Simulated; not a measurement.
# GeH₄+ (doublet): correlated methods under varied settings at scale of all distances = 1.323

What do other methods and options give for GeH₄+ (doublet) at this geometry, and how long do they take?

The runs use an electronic-structure code, Gaussian basis; the settings change from run to run.

13 further runs of the same task are left out: 10 that didn't finish, 3 set aside as unsound or not needed.

## (1) What is computed

The geometry derives from a PBE0/def2-TZVP stationary point (not a proven minimum). All distances are scaled together. No spin-orbit coupling is included. The filled d shell of Ge may be among the frozen orbitals whatever the setting's name suggests; the logs give the count.

5 atoms, charge 1, spin multiplicity 2.

Atoms are counted from 1 here; the program's logs count them from 0.

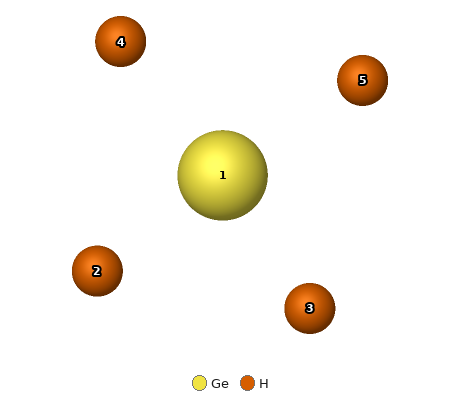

The structure; germanium yellow, hydrogen orange; atoms are numbered from 1 in the order of the file.

## (2) CASCI(7,5)/cc-pVDZ

Contents of in.yaml:

```yaml
crystal:
  periodic: [false, false, false]
  atoms:
    - {symbol: Ge, position_ang: [0.000000, 0.000000, 0.000000]}
    - {symbol: H, position_ang: [0.742604, 1.367883, 1.366118]}
    - {symbol: H, position_ang: [-0.753928, -1.362280, 1.365514]}
    - {symbol: H, position_ang: [-0.739853, 1.363771, -1.371710]}
    - {symbol: H, position_ang: [0.751177, -1.369375, -1.359922]}
basis:
  gaussian: {orbitals: cc-pVDZ, point_charges: [{charge: -0.50, position_ang: [4.948, 0.069, 0.237]}]}
total_charge: 1
magnetization: {spin_polarized: false, initial_magnetization: 1}
correlation: {active_space: {window: {electrons: 7, orbitals: 5}, fixed_orbitals: true}}
```

On the command line:

```
dft run in.yaml --threads 1 --pin off --events-out ev --progress --plain --max-ram 2393MiB
```

The log of the run:

```text
Functional definition: HF
  name "HF"
  cite "Fock, Z. Phys. 61, 126 (1930) doi:10.1007/BF01340294"
  parent pbe
  exchange = exact_x
  correlation = 0
497 factors; integrals over basis functions are off by at most 1.4e-3 eV
mean field evaluation 1: about -56520.8117 eV, gradient 5.7e0 eV
mean field evaluation 2: about -56520.8137 eV, gradient 5.7e0 eV
mean field evaluation 4: about -56521.0785 eV, gradient 2.4e-1 eV
mean field evaluation 8: about -56521.0793 eV, gradient 3.9e-2 eV
mean field evaluation 16: about -56521.3292 eV, gradient 8.2e-1 eV
mean field evaluation 32: about -56521.3588 eV, gradient 7.2e-3 eV
mean field -56521.37379597 eV, -2077.1221754387 hartree, gradient 4.5e-6 eV, S^2 0.750000; 2 other end points of the search recorded, 0 dependent functions left out
reference -56521.37379597 eV, -2077.1221754387 hartree; 18, 17 occupied and 29, 30 virtual orbitals, 497 factors
state -56521.92903578 eV, -2077.1425801253 hartree
Total energy: -56521.92903578 eV, -2077.1425801253 hartree
```

It took 0.94 s on 1 thread of Arm Neoverse V2, shared host.

From the report: 50 determinants; active occupations 2.00, 1.96, 1.95, 1.01, 0.09.

## (3) BCCD(T) on UHF/6-31G

Contents of in.yaml:

```yaml
crystal:
  periodic: [false, false, false]
  atoms:
    - {symbol: Ge, position_ang: [0.000000, 0.000000, 0.000000]}
    - {symbol: H, position_ang: [0.742604, 1.367883, 1.366118]}
    - {symbol: H, position_ang: [-0.753928, -1.362280, 1.365514]}
    - {symbol: H, position_ang: [-0.739853, 1.363771, -1.371710]}
    - {symbol: H, position_ang: [0.751177, -1.369375, -1.359922]}
basis:
  gaussian: {orbitals: 6-31G, fitting: {mean_field: def2-universal-jkfit}}
total_charge: 1
magnetization: {spin_polarized: true, initial_magnetization: 1}
correlation: {method: bccd_t, electrons: valence, diis_vectors: 1}
```

Launched as before.

The log of the run (excerpt; [...] marks lines left out):

```text
Functional definition: HF
  name "HF"
  cite "Fock, Z. Phys. 61, 126 (1930) doi:10.1007/BF01340294"
  parent pbe
[...]
338 factors; integrals over basis functions are off by at most 1.5e-1 eV
[...]
mean field -56512.00319092 eV, -2076.7778120548 hartree, gradient 1.4e-6 eV, S^2 1.551778; 13 other end points of the search recorded, 0 dependent functions left out
determinant -56512.00319092 eV, -2076.7778120548 hartree, with singles and doubles -56518.56010268 eV, -2077.0187741177 hartree
determinant -56511.67316063 eV, -2076.7656836653 hartree, with singles and doubles -56517.79465765 eV, -2076.9906445316 hartree
9 core orbitals not correlated: weight in the atoms' cores, before any rotation towards them, 1.000 or more for the frozen orbitals, at most 0.000 for the correlated occupied ones
reference -56512.00319092 eV, -2076.7778120548 hartree; 9, 8 occupied and 19, 20 virtual orbitals, 338 factors
second order -5.43071745 eV of doubles, -0.00000000 eV of singles
cycle   1  -6.74168355 eV  change   -1.8e-1 eV  update   6.5e-2
[...]
cycle  84  -6.73388641 eV  change    1.4e-5 eV  update   1.5e-5
perturbative correction -0.21095496 eV, -0.0077524517 hartree
Total energy: -56518.94803229 eV, -2077.0330302676 hartree
```

Run time: 4.4 s. Hardware: 1 thread of Arm Neoverse V2, shared host.

From the report: ⟨S²⟩ of the determinant 1.552 (pure doublet: 0.75); correlation -6.9448 eV; largest double amplitude 0.17. The determinant is far from a pure spin state, so its energy mixes those of several spin states (harmless only where they are near-degenerate, as at dissociation).

## (4) CASCI(3,6)/6-31G

Edit in.yaml of step 3 so:

```diff
@@ -9,5 +9,5 @@
 basis:
-  gaussian: {orbitals: 6-31G, fitting: {mean_field: def2-universal-jkfit}}
+  gaussian: {orbitals: 6-31G}
 total_charge: 1
-magnetization: {spin_polarized: true, initial_magnetization: 1}
-correlation: {method: bccd_t, electrons: valence, diis_vectors: 1}
+magnetization: {spin_polarized: false, initial_magnetization: 1}
+correlation: {active_space: {window: {electrons: 3, orbitals: 6}, fixed_orbitals: true, states: [{multiplicity: 2, weights: [1, 0.5, 1, 0.5]}, {multiplicity: 4, weights: [1]}], root: 2}}
```

The command is unchanged.

The log of the run (excerpt; [...] marks lines left out):

```text
Functional definition: HF
  name "HF"
  cite "Fock, Z. Phys. 61, 126 (1930) doi:10.1007/BF01340294"
  parent pbe
[...]
644 factors; integrals over basis functions are off by at most 5.7e-8 eV
[...]
mean field -56511.22671827 eV, -2076.7492772113 hartree, gradient 2.5e-6 eV, S^2 0.750000; 6 other end points of the search recorded, 0 dependent functions left out
reference -56511.22671827 eV, -2076.7492772113 hartree; 18, 17 occupied and 19, 20 virtual orbitals, 644 factors
state -56512.10996566 eV, -2076.7817359541 hartree
state -56511.26072009 eV, -2076.7505267550 hartree
state -56508.78571252 eV, -2076.6595719046 hartree
state -56507.64371274 eV, -2076.6176041865 hartree
state -56509.58065275 eV, -2076.6887854192 hartree
Total energy: -56508.78571252 eV, -2076.6595719046 hartree
```

Run time: 0.88 s. Hardware: 1 thread of Arm Neoverse V2, shared host.

From the report: 55 determinants; active occupations (of the averaged states) 1.38, 0.91, 0.53, 0.13, 0.05, 0.00.

## (5) BCCD(T) on UHF/def2-SVP

Contents of in.yaml:

```yaml
crystal:
  periodic: [false, false, false]
  atoms:
    - {symbol: Ge, position_ang: [0.000000, 0.000000, 0.000000]}
    - {symbol: H, position_ang: [0.742604, 1.367883, 1.366118]}
    - {symbol: H, position_ang: [-0.753928, -1.362280, 1.365514]}
    - {symbol: H, position_ang: [-0.739853, 1.363771, -1.371710]}
    - {symbol: H, position_ang: [0.751177, -1.369375, -1.359922]}
basis:
  gaussian: {orbitals: def2-SVP, point_charges: [{charge: 1.00, position_ang: [4.204, -0.864, -0.191]}]}
total_charge: 1
magnetization: {spin_polarized: true, initial_magnetization: 1}
correlation: {method: bccd_t, electrons: outside_noble_gas}
output: {forces: true}
```

The command is unchanged.

The log of the run (excerpt; [...] marks lines left out):

```text
Functional definition: HF
  name "HF"
  cite "Fock, Z. Phys. 61, 126 (1930) doi:10.1007/BF01340294"
  parent pbe
[...]
520 factors; integrals over basis functions are off by at most 1.1e-3 eV
[...]
mean field -56511.19772262 eV, -2076.7482116407 hartree, gradient 5.1e-6 eV, S^2 1.544450; 14 other end points of the search recorded, 0 dependent functions left out
determinant -56511.19772262 eV, -2076.7482116407 hartree, with singles and doubles -56514.58611272 eV, -2076.8727326801 hartree
determinant -56511.18539683 eV, -2076.7477586762 hartree, with singles and doubles -56514.58463027 eV, -2076.8726782012 hartree
determinant -56511.10150038 eV, -2076.7446755387 hartree, with singles and doubles -56514.63617984 eV, -2076.8745726127 hartree
determinant -56511.09772333 eV, -2076.7445367345 hartree, with singles and doubles -56514.63120308 eV, -2076.8743897204 hartree
[...]
reference -56510.66420711 eV, -2076.7286053074 hartree; 4, 3 occupied and 34, 35 virtual orbitals, 520 factors
second order -2.57558297 eV of doubles, -0.00000000 eV of singles
cycle   1  -4.16093024 eV  change   -3.9e-2 eV  update   3.4e-2
[...]
cycle  26  -4.10617475 eV  change    3.6e-7 eV  update   6.0e-7
perturbative correction -0.22028174 eV, -0.0080952048 hartree
[...]
Total energy: -56514.99066360 eV, -2076.8875996508 hartree
Atom 0 at     0.000000     0.000000     0.000000 Å, force    -0.615685     0.064004    -0.045530 eV/Å
Atom 1 at     0.742604     1.367883     1.366118 Å, force    -0.771650    -1.456498    -1.458696 eV/Å
Atom 2 at    -0.753928    -1.362280     1.365514 Å, force     0.787962     1.462752    -1.458116 eV/Å
Atom 3 at    -0.739853     1.363771    -1.371710 Å, force     0.774956    -1.466015     1.479758 eV/Å
Atom 4 at     0.751177    -1.369375    -1.359922 Å, force    -0.808642     1.529099     1.510791 eV/Å
Dipole moment:    -0.205472     0.084917     0.043336 e Å
```

Run time: 17 s. Hardware: 1 thread of Arm Neoverse V2, shared host.

From the report: ⟨S²⟩ of the determinant 1.034 (pure doublet: 0.75); correlation -4.3265 eV; largest double amplitude 0.15.

## (6) CISD/6-31G

Contents of in.yaml:

```yaml
crystal:
  periodic: [false, false, false]
  atoms:
    - {symbol: Ge, position_ang: [0.000000, 0.000000, 0.000000]}
    - {symbol: H, position_ang: [0.742604, 1.367883, 1.366118]}
    - {symbol: H, position_ang: [-0.753928, -1.362280, 1.365514]}
    - {symbol: H, position_ang: [-0.739853, 1.363771, -1.371710]}
    - {symbol: H, position_ang: [0.751177, -1.369375, -1.359922]}
basis:
  gaussian: {orbitals: 6-31G}
total_charge: 1
magnetization: {spin_polarized: false, initial_magnetization: 1}
correlation: {active_space: {ras: {orbitals: [17, 1, 19], electrons: 35, max_holes: 2, max_particles: 2}, fixed_orbitals: true}}
output: {forces: true}
```

Same command.

The log of the run (excerpt; [...] marks lines left out):

```text
Functional definition: HF
  name "HF"
  cite "Fock, Z. Phys. 61, 126 (1930) doi:10.1007/BF01340294"
  parent pbe
[...]
378 factors; integrals over basis functions are off by at most 4.0e-4 eV
[...]
mean field -56511.22655619 eV, -2076.7492712550 hartree, gradient 1.8e-6 eV, S^2 0.750000; 5 other end points of the search recorded, 0 dependent functions left out
reference -56511.22655619 eV, -2076.7492712550 hartree; 18, 17 occupied and 19, 20 virtual orbitals, 378 factors
state -56518.65665897 eV, -2077.0223224957 hartree
[...]
WARN: the results are in doubt because the forces break the atoms' symmetry
Total energy: -56518.65665897 eV, -2077.0223224957 hartree
Atom 0 at     0.000000     0.000000     0.000000 Å, force    -0.957863    -2.448472    -2.443403 eV/Å
Atom 1 at     0.742604     1.367883     1.366118 Å, force    -0.209153    -0.384250    -0.383757 eV/Å
Atom 2 at    -0.753928    -1.362280     1.365514 Å, force     0.953580     2.147192    -1.391034 eV/Å
Atom 3 at    -0.739853     1.363771    -1.371710 Å, force     0.935331    -1.387096     2.157740 eV/Å
Atom 4 at     0.751177    -1.369375    -1.359922 Å, force    -0.721894     2.072626     2.060453 eV/Å
Dipole moment:     0.015468     0.176541     0.175900 e Å
In doubt: the forces break the atoms' symmetry
```

Wall time 75 s (1 thread of Arm Neoverse V2, shared host); peak memory 0.26 GiB.

From the report: 138,416 determinants. The program marks this result as in doubt; its last lines say why.

## (7) The runs in one table

 † marks a result that the program doubts.

| level | correlated | functions | energy (eV) | time |
| --- | --- | --- | --- | --- |
| CASCI(7,5)/cc-pVDZ (beside a point charge) |  | 47 | -56521.9290 | 0.94 s |
| BCCD(T) on UHF/6-31G | valence | 37 | -56518.9480 | 4.4 s |
| CASCI(3,6)/6-31G (excited root 2 of an average) |  | 37 | -56508.7857 | 0.88 s |
| BCCD(T) on UHF/def2-SVP (beside a point charge) | outside noble gas | 52 | -56514.9907 | 17 s |
| CISD/6-31G † | all | 37 | -56518.6567 | 75 s |

## (8) What came out

| quantity | value |
| --- | --- |
| runs | 5 |
| quickest | CASCI(3,6)/6-31G (excited root 2 of an average), 0.88 s |
| slowest | CISD/6-31G †, 75 s |

What this shows: Total energies in different bases, with other cores or another treatment of relativity can't be set against each other. CISD/6-31G † took 85 times as long as CASCI(3,6)/6-31G (excited root 2 of an average); the jobs differ in more than the method.
